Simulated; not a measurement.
## Single-point calculation, with input and output: W

System: W (12 atoms in the cell).
Method: DFT, PBEsol, plane waves, PAW, no spin polarisation.

The structure derives from an entry of the Crystallography Open Database. Figures and captions count atoms from 1; the log counts them from 0 in places.

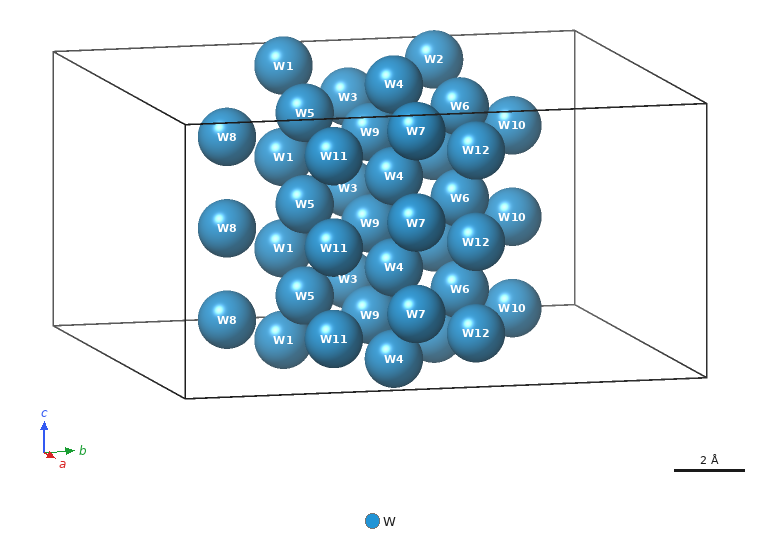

Fig. 1: The structure as given in the input (spheres-only view of the 3 repeat of the cell, with the vacuum cut short, seen slightly off an axis; atoms are numbered from 1 in the order of the input). An atom can appear more than once, as a periodic image.

### Results in brief

```json
{"quantity": "outcome", "value": "converged"}
{"quantity": "electrons treated", "value": "168"}
{"quantity": "free energy", "value": "−123058.9137 eV"}
{"quantity": "Fermi energy", "value": "1.993 eV"}
{"quantity": "gap on the k-point mesh", "value": "none (metallic)"}
{"quantity": "largest force (length of the vector)", "value": "0.099 eV/Å"}
{"quantity": "hardware", "value": "4 threads of Intel Xeon @ 2.50GHz (Skylake/Cascade Lake), 192 GiB of memory available, shared host"}
{"quantity": "wall time", "value": "48 s (CPU time 3 min)"}
{"quantity": "peak memory", "value": "2 GiB"}
```

### Remarks

Settings chosen away from the usual ones: scf.mixing.algorithm set to msr1; scf.mixing.beta set to 0.7; kpoints.mp_grid.shift set to [0.0, 0.0, 0.5]. Spin–orbit coupling is left out, which matters for W.

### Input
```yaml
crystal:
  lattice:
    - [16.7, 0.0, 0.0]
    - [0.0, 18.2, 0.0]
    - [0.0, 0.0, 2.6452043582]
  atoms:
    - { symbol: W, position: [0.3479400278, 0.3773411303, 0.0364956205] }
    - { symbol: W, position: [0.3479400278, 0.6226588697, 0.0364956205] }
    - { symbol: W, position: [0.2784083529, 0.5, 0.5983900042] }
    - { symbol: W, position: [0.5783593599, 0.5, 0.0085981116] }
    - { symbol: W, position: [0.5019491821, 0.373726752, 0.6633381994] }
    - { symbol: W, position: [0.5019491821, 0.626273248, 0.6633381994] }
    - { symbol: W, position: [0.7255169184, 0.5, 0.6335274317] }
    - { symbol: W, position: [0.4194854584, 0.2675565013, 0.3515251439] }
    - { symbol: W, position: [0.4234102902, 0.5, 0.3459101551] }
    - { symbol: W, position: [0.4194854584, 0.7324434987, 0.3515251439] }
    - { symbol: W, position: [0.6506666746, 0.3842417753, 0.3220948515] }
    - { symbol: W, position: [0.6506666746, 0.6157582247, 0.3220948515] }
basis:
  ecutwfc: 420
kpoints:
  mp_grid: { grid: [1, 1, 20], shift: [0.0, 0.0, 0.5] }
hamiltonian:
  xc: pbesol
scf:
  occupations: { method: gaussian, width: 0.05 }
  mixing: { algorithm: msr1, beta: 0.7 }
output:
  forces: true
  eigenvalues: true
  stress: true
```

Launch command:
```bash
dft run input.yaml --threads 4 --pin off --max-ram 11264MiB --backend cpu --events-out ev --progress --plain --runs-dir out
```

### What the program printed
```
Engine: dft, x86_64-unknown-linux-gnu
Pseudopotentials: kind: paw
Pseudopotential: W, paw, valence charge 14, recommended cutoff 420 eV (normal), W.paw
Functional definition: PBEsol
  exchange = pbesol_x
  correlation = pbesol_c
Crystal: 12 atoms, lattice volume = 803.983 Å³
Basis set: ecut = 420 eV, 15803 PW (Γ), exchange–correlation on 240×250×36 points (8 copies of the dense FFT grid, shifted against one another)
Bands: 101, of which v1, the nominal top of the filled ones, is band 84 counted from 1 (83 counted from 0)
Symmetry: 2 space group operations
Space group: Pm (ITA 6), of the structure as read, at distance tolerance 9.3e-5 Å
k-points: 10 of 20 (time reversal used)
Non-local potential: W, projectors of the file, l = 0: 3, l = 1: 2, l = 2: 2, l = 3: 1
PAW form: soft (Blöchl's): semilocal exchange-correlation on the pseudo side does not see the compensation charge
PAW frozen core: W, regenerated for the run's functional, and the local potential with it (the file was generated under x = pbe(κ = 0.804, μ = 0.2195149727645171), c = pbe(β = 0.06672455060314922))
PAW one-centre angular grid: W, 590 points (default); XC on 64 Gauss nodes
Initial density: superposition of atomic densities (neutral atoms: chi_scale 0, normalization atom), corrected by the library's trained network
Initial wavefunctions: pseudopotential atomic-orbital guess
Functional: x = pbesol(κ = 0.804, μ = 0.12345679012345678), c = pbesol(β = 0.046)
SCF iter   1: F=—  HF=-123059.207109 eV  |F-HF|=—  |Δ(HF+E_count)|=         —  Δρ=8.41e-3  dr2=6.05e0  ethr=1.77e-3  ⟨swp⟩=10.0  Hψ=5127  notcnv=0  defer=1
preconditioner: auto → LDOS  [metal: Δε(μ)=0.008 eV  Ē_g=4.384 eV  σ=0.050 eV  W_gap=0.09  n_scr=106 (ndim 8)  ℏωp=11.1 eV  f_vac=0.655  D(μ)=9.60/eV (n_scr^D=50)  β=0.7 kept]
SCF iter   2: F=—  HF=-123058.942623 eV  |F-HF|=—  |Δ(HF+E_count)|=   2.64e-1  Δρ=3.82e-3  dr2=5.22e-1  ethr=1.77e-3  ⟨swp⟩=2.2  Hψ=1285  notcnv=0  defer=96
SCF iter   3: F=—  HF=-123058.915184 eV  |F-HF|=—  |Δ(HF+E_count)|=   2.74e-2  Δρ=1.28e-3  dr2=1.02e-1  ethr=3.10e-4  ⟨swp⟩=2.2  Hψ=1297  notcnv=0  defer=96
SCF iter   4: F=—  HF=-123058.914430 eV  |F-HF|=—  |Δ(HF+E_count)|=   7.53e-4  Δρ=5.18e-4  dr2=1.59e-2  ethr=6.06e-5  ⟨swp⟩=2.1  Hψ=1089  notcnv=0  defer=96
SCF iter   5: F=—  HF=-123058.913838 eV  |F-HF|=—  |Δ(HF+E_count)|=   5.92e-4  Δρ=2.00e-4  dr2=1.83e-3  ethr=9.48e-6  ⟨swp⟩=2.1  Hψ=1094  notcnv=0  defer=96
SCF iter   6: F=—  HF=-123058.913896 eV  |F-HF|=—  |Δ(HF+E_count)|=   5.77e-5  Δρ=1.04e-4  dr2=3.01e-4  ethr=1.09e-6  ⟨swp⟩=2.1  Hψ=1240  notcnv=0  defer=96
SCF iter   7: F=—  HF=-123058.913865 eV  |F-HF|=—  |Δ(HF+E_count)|=   3.06e-5  Δρ=5.31e-5  dr2=1.03e-4  ethr=1.79e-7  ⟨swp⟩=2.8  Hψ=1294  notcnv=0  defer=96
SCF iter   8: F=—  HF=-123058.913870 eV  |F-HF|=—  |Δ(HF+E_count)|=   4.89e-6  Δρ=2.03e-5  dr2=1.17e-5  ethr=6.13e-8  ⟨swp⟩=2.5  Hψ=1275  notcnv=0  defer=96
SCF iter   9: F=—  HF=-123058.913663 eV  |F-HF|=—  |Δ(HF+E_count)|=   2.08e-4  Δρ=1.06e-5  dr2=3.19e-6  ethr=6.97e-9  ⟨swp⟩=2.7  Hψ=1397  notcnv=0  defer=96
SCF iter  10: F=—  HF=-123058.913663 eV  |F-HF|=—  |Δ(HF+E_count)|=   1.20e-8  Δρ=3.23e-6  dr2=2.44e-7  ethr=1.90e-9  ⟨swp⟩=2.0  Hψ=1266  notcnv=0  defer=96
SCF iter  11: F=—  HF=-123058.913663 eV  |F-HF|=—  |Δ(HF+E_count)|=   9.83e-8  Δρ=1.61e-6  dr2=1.02e-7  ethr=5.95e-11  ⟨swp⟩=17.7  Hψ=5154  notcnv=0
SCF iter  12: F=-123058.913663 eV  HF=-123058.913663 eV  |F-HF|=1.07e-8  |Δ(HF+E_count)|=   2.60e-8  Δρ=7.75e-7  dr2=2.11e-8  ethr=5.95e-11  ⟨swp⟩=4.8  Hψ=3019  notcnv=0
SCF 1 converged in 12 iterations: F = -123058.913663 eV  dr2 = 2.11e-8
  greatest PAW one-centre occupation: 1.000 electrons in one spin orbital (limit 2), on the W atom at site 9 (counted from 0), in its partial waves of l = 0
```

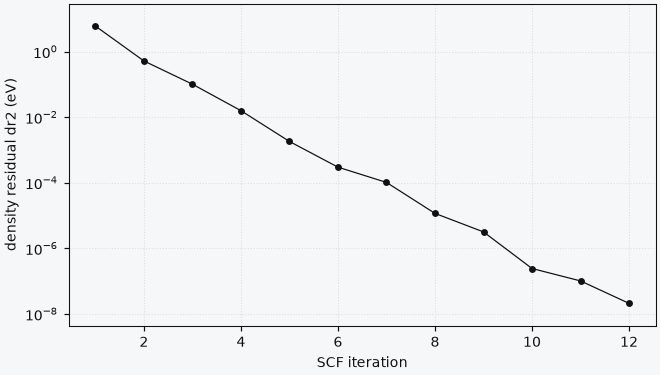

Fig. 2: Convergence of the self-consistent field: density residual dr2 against the SCF iteration. The residual falls at every step.

```
SCF converged after 12 iterations
Free energy (F): -123058.913663 eV
Harris-Foulkes:  -123058.913663 eV  (|F-HF|=1.07e-8)
Internal energy: -123058.896428 eV  (E = F + TS)
E sigma→0 (E₀):  -123058.905045 eV
Entropy (-TS):   -0.017235 eV (-1.436 meV/atom)
Fermi energy:    1.992782 eV
--- Per-component energies (eV) ---
  E_band       = -4385.825293
  E_kinetic    = 5393.122223
  E_local      = -125504.217878  (includes V_loc(G=0)·N_el)
  E_nonlocal   = 63.355396
  E_hartree    = 60016.214431
  E_xc         = -3164.772105
  E_vxc        = -2840.596327  (∫ρ·V_xc dr)
  E_paw        = -101237.866043  (= ΣΔE_a)
  E_vpaw       = -1529.918796  (= ΣTr[D̂ρ^β])
  E_aug_tail   = -0.000745  (compensation charges beyond the density's cutoff)
  E_ewald      = 41372.606786
  E_core_change = 2.661506  (= ΣΔE_core)
  E_smearing   = -0.017235  (= −TS)
  E_closure    = -0.000000  (closes the sum)
  Σ components = -123058.913663   (vs F -123058.913663, Δ=0.00e0)
--- Forces (eV/Å), atoms counted from 1 ---
  atom   1  W     -0.08147033     0.05246229     0.02258626
  atom   2  W     -0.08147033    -0.05246229     0.02258626
  atom   3  W     -0.00170919    -0.00000000     0.01541268
  atom   4  W     -0.05637554    -0.00000000     0.02943122
  atom   5  W      0.05662613    -0.02035266    -0.04878451
  atom   6  W      0.05662613     0.02035266    -0.04878451
  atom   7  W      0.04423270     0.00000000    -0.01073804
  atom   8  W      0.02003013     0.00146158    -0.01389548
  atom   9  W      0.03421576     0.00000000    -0.00921574
  atom  10  W      0.02003013    -0.00146158    -0.01389548
  atom  11  W     -0.00539289    -0.00860789     0.02764747
  atom  12  W     -0.00539289     0.00860789     0.02764747
  max |Σ_I F_I| component: 5.02e-5 eV/Å
--- Stress (GPa, compression-positive) ---
        0.078671      -0.000000       0.002539
       -0.000000      -0.022227       0.000000
        0.002539       0.000000      -0.145734
  P = ⅓ Tr σ = -0.0298 GPa (-0.298 kbar)
--- Band table (eV; the first three rows and the last of 10) ---
  k-point 0: bands = ["-72.1266", "-71.9419", "-71.8583", "-71.8421", "-71.8093", "-71.8081", "-71.7752", "-71.7457", "-71.7452", "-71.6905", "-71.5452", "-71.5449", "-37.0215", "-36.9992", "-36.8247", "-36.7438", "-36.7148", "-36.7027", "-36.4665", "-36.3832", "-36.3430", "-36.3255", "-36.1836", "-36.0828", "-36.0223", "-35.9832", "-35.9736", "-35.8739", "-35.8592", "-35.7755", "-35.7448", "-35.6636", "-35.6338", "-35.6131", "-35.5939", "-35.5321", "-35.5173", "-35.4780", "-35.4577", "-35.4363", "-35.3853", "-35.3437", "-35.3313", "-35.3091", "-35.2980", "-35.2911", "-35.1313", "-35.1257", "-6.6189", "-5.1965", "-5.0593", "-4.2331", "-3.8723", "-3.7719", "-3.7084", "-3.6141", "-2.9558", "-2.9303", "-2.8287", "-2.5573", "-1.5764", "-1.4989", "-1.4262", "-1.2413", "-1.0293", "-0.9286", "-0.7799", "-0.5244", "-0.3627", "-0.2258", "-0.2149", "-0.0191", "0.0903", "0.2947", "0.3023", "0.3676", "0.5271", "0.6395", "0.7604", "0.8743", "1.3646", "1.4737", "1.6237", "2.0039", "2.1019", "2.1755", "2.4650", "2.6916", "2.8228", "3.1611", "3.3521", "3.4261", "3.5618", "3.7305", "3.7470", "4.0247", "4.0352", "4.1433", "4.1743", "4.2970", "4.3684"]
  k-point 1: bands = ["-72.1218", "-71.9369", "-71.8531", "-71.8374", "-71.8052", "-71.8040", "-71.7708", "-71.7416", "-71.7412", "-71.6865", "-71.5410", "-71.5407", "-37.0068", "-36.9855", "-36.8111", "-36.7317", "-36.7080", "-36.6897", "-36.4581", "-36.3791", "-36.3378", "-36.3234", "-36.1895", "-36.1031", "-36.0354", "-35.9784", "-35.9676", "-35.8761", "-35.8752", "-35.7750", "-35.7740", "-35.6947", "-35.6551", "-35.6471", "-35.6232", "-35.5502", "-35.5497", "-35.5007", "-35.4938", "-35.4644", "-35.4243", "-35.3970", "-35.3698", "-35.3548", "-35.3431", "-35.3312", "-35.1801", "-35.1716", "-6.4463", "-5.0218", "-4.8862", "-4.0560", "-3.6971", "-3.5725", "-3.5118", "-3.4220", "-2.7493", "-2.7051", "-2.6035", "-2.2977", "-1.4889", "-1.4474", "-1.3200", "-1.2115", "-0.9656", "-0.8681", "-0.7363", "-0.5022", "-0.3790", "-0.3164", "-0.2242", "0.0730", "0.1470", "0.2786", "0.3407", "0.4140", "0.5055", "0.6605", "0.6611", "0.8866", "1.2485", "1.4085", "1.4891", "1.9525", "1.9938", "2.0122", "2.3091", "2.5580", "2.5929", "2.8087", "3.1076", "3.1646", "3.2650", "3.4867", "3.5179", "3.7432", "3.7736", "3.9420", "4.0178", "4.1173", "4.1776"]
  k-point 2: bands = ["-72.1125", "-71.9273", "-71.8432", "-71.8285", "-71.7975", "-71.7962", "-71.7624", "-71.7336", "-71.7334", "-71.6788", "-71.5331", "-71.5328", "-36.9789", "-36.9594", "-36.7856", "-36.7093", "-36.6972", "-36.6650", "-36.4432", "-36.3744", "-36.3291", "-36.3235", "-36.2186", "-36.1311", "-36.0617", "-35.9811", "-35.9643", "-35.9211", "-35.8818", "-35.8228", "-35.7778", "-35.7652", "-35.7215", "-35.7091", "-35.6602", "-35.6172", "-35.6154", "-35.5524", "-35.5446", "-35.5114", "-35.4979", "-35.4826", "-35.4507", "-35.4409", "-35.3877", "-35.3809", "-35.2576", "-35.2428", "-6.1211", "-4.7032", "-4.5716", "-3.7399", "-3.3923", "-3.2221", "-3.1525", "-3.0816", "-2.3996", "-2.2937", "-2.2074", "-1.8262", "-1.3769", "-1.3653", "-1.1604", "-1.1497", "-0.8618", "-0.7327", "-0.6360", "-0.5196", "-0.3855", "-0.3851", "-0.2186", "0.0912", "0.1528", "0.2300", "0.3070", "0.4965", "0.6158", "0.6371", "0.7416", "0.8794", "1.0581", "1.2906", "1.2950", "1.6435", "1.7842", "1.9139", "2.0636", "2.2641", "2.2966", "2.4131", "2.7420", "2.8110", "2.9198", "3.2053", "3.2643", "3.4237", "3.4983", "3.7362", "3.7599", "3.9457", "3.9931"]
  k-point 9: bands = ["-72.0267", "-71.8374", "-71.7428", "-71.7422", "-71.7328", "-71.7303", "-71.6848", "-71.6610", "-71.6602", "-71.6076", "-71.4597", "-71.4596", "-37.1681", "-37.0014", "-36.9521", "-36.8648", "-36.7992", "-36.7782", "-36.7496", "-36.7496", "-36.6588", "-36.5979", "-36.5788", "-36.5401", "-36.4755", "-36.4066", "-36.3962", "-36.3173", "-36.2349", "-36.1897", "-36.1323", "-36.0978", "-36.0530", "-36.0254", "-36.0007", "-35.9589", "-35.9580", "-35.8188", "-35.7769", "-35.7689", "-35.6789", "-35.6535", "-35.6223", "-35.4891", "-35.4729", "-35.4652", "-35.3736", "-35.3709", "-3.7587", "-3.7427", "-3.6774", "-3.3445", "-3.3239", "-2.9782", "-2.8511", "-2.6842", "-2.6260", "-2.4365", "-2.2212", "-2.0548", "-1.7289", "-1.5199", "-1.4706", "-1.2707", "-1.1951", "-1.0928", "-0.9657", "-0.7096", "-0.6745", "-0.4191", "-0.3673", "-0.0971", "0.1117", "0.5470", "0.7545", "1.0323", "1.4772", "1.6345", "1.6910", "1.8154", "2.2898", "2.3309", "2.5351", "2.8056", "3.0650", "3.0882", "3.1463", "3.3233", "3.4067", "3.6407", "3.6968", "3.8244", "3.8777", "4.1659", "4.2746", "4.5168", "4.6168", "4.6192", "4.6713", "4.8705", "5.0819"]
```

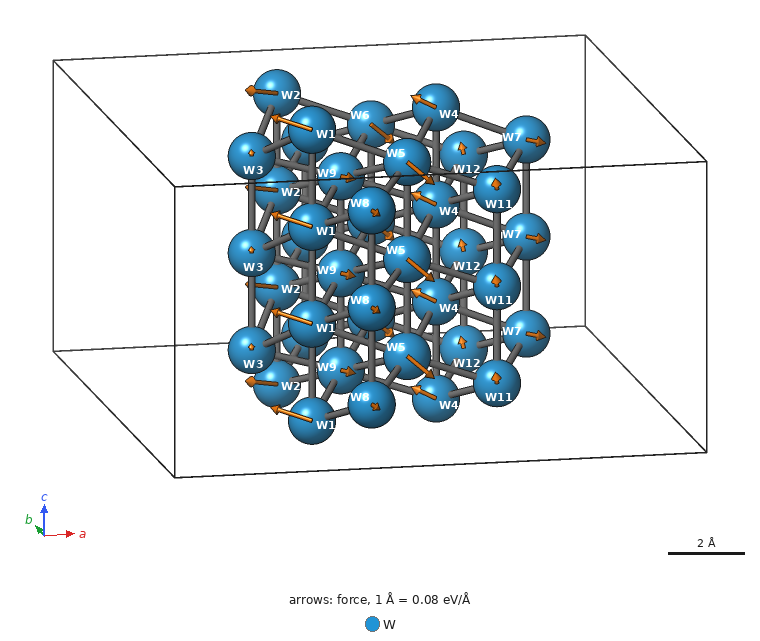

Fig. 3: Forces on the atoms as orange arrows (ball-and-stick view of the 3 repeat of the cell, with the vacuum cut short, seen slightly off an axis; atoms are numbered from 1 in the order of the input). The largest act on W1, W2 (0.10 eV/Å); W5, W6 (0.08 eV/Å); W4 (0.06 eV/Å); W7 (0.05 eV/Å), among others. The geometry is not a stationary point of this energy.

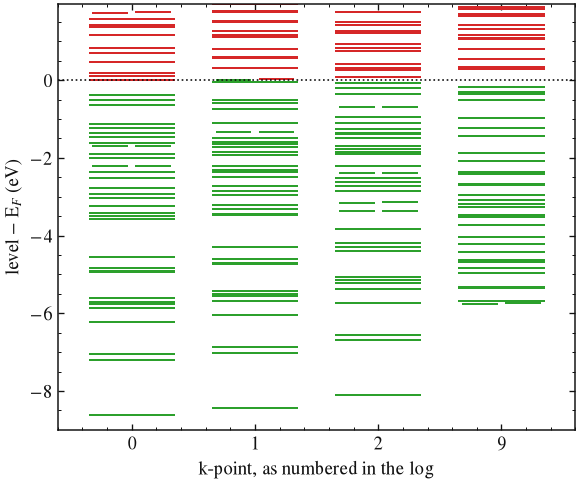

Fig. 4: Kohn–Sham levels near the Fermi level (dotted) at the few k-points that the log prints; levels within 0.02 eV of each other stand side by side. The system is metallic on the full mesh.
